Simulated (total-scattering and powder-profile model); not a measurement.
# G(r) of CaV₂O₄ with X-rays and with neutrons

CaV₂O₄ in the orthorhombic space group Pmmn; a = 5.976 Å, b = 11.135 Å and c = 5.041 Å (computed by DFT). Both functions were computed from this structure, cut at Q = 22 Å⁻¹.

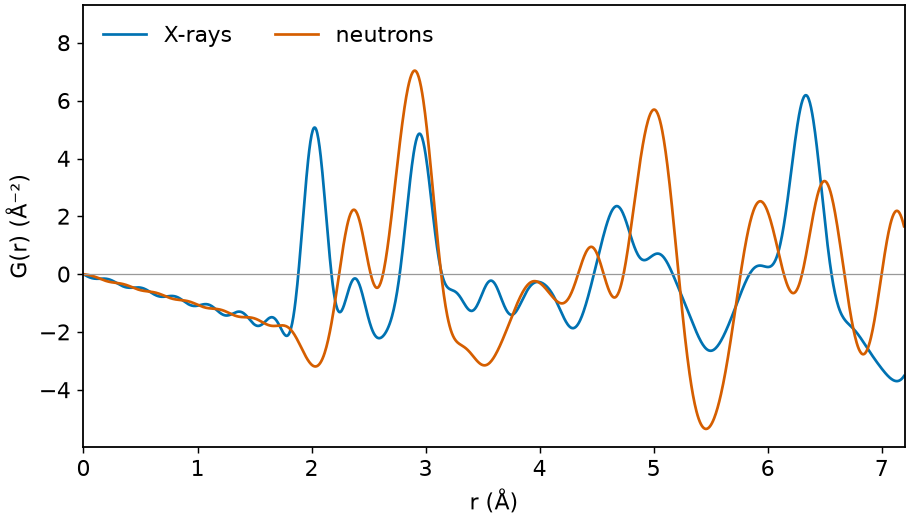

Every pair of atoms contributes at the same distance to both curves, but not with the same weight, since it counts by the product of what both atoms scatter. V–V pairs, nearest at 2.87 Å, have a weight of 2.70 with X-rays and 0.01 with neutrons (1 would be a pair of average scatterers). X-rays weigh atoms by their electrons (V 23, Ca 20 and O 8), neutrons by nuclear scattering lengths (V −0.4 fm, Ca 4.7 fm and O 5.8 fm). The structure is taken as given: this run doesn't tell whether it is the form that the compound takes at room conditions.
